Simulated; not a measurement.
# Structure of CdCu₂GeSe₄

CdCu₂GeSe₄ in the tetragonal space group I4̄2m; a = 5.661 Å and c = 10.925 Å. The picture shows the structure after relaxing cell and atoms with LDA.

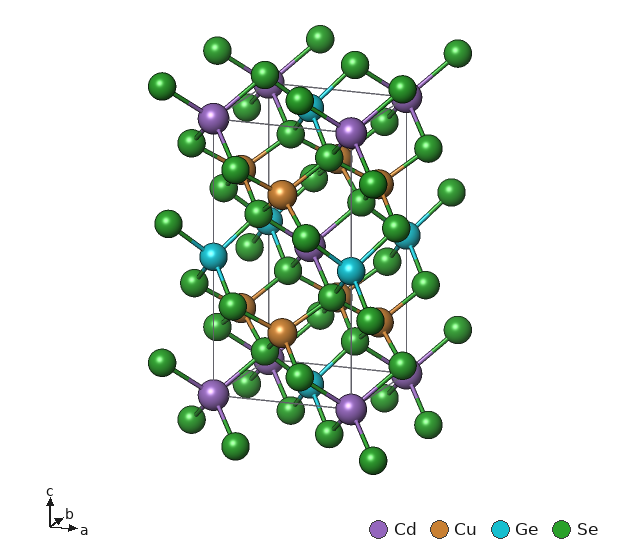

Thin lines mark the conventional cell. Atoms beyond the cell are drawn where they complete the neighbours of those inside.

Each Cd has four Se neighbours, 2.61 Å away, at the corners of a regular tetrahedron. Each Cu has four Se neighbours, 2.35 Å away, at the corners of a distorted tetrahedron. Each Ge has four Se neighbours, 2.40 Å away, at the corners of a tetrahedron. No two CdSe₄ tetrahedra have an atom in common. The CuSe₄ tetrahedra share corners with one another. Each Se is bound to one Cd, two Cu and one Ge. Taken together, the bonds run through the whole crystal in three dimensions.

The conventional cell holds 2 formula units in 350.2 Å³, which makes a density of 5.96 g/cm³.

The run (cell relaxation, LDA, CdCu2GeSe4, 8 atoms, k-mesh 8×8×8, cutoff 420 eV) took 2.5 min on 4 threads of Arm Neoverse V1, shared host.
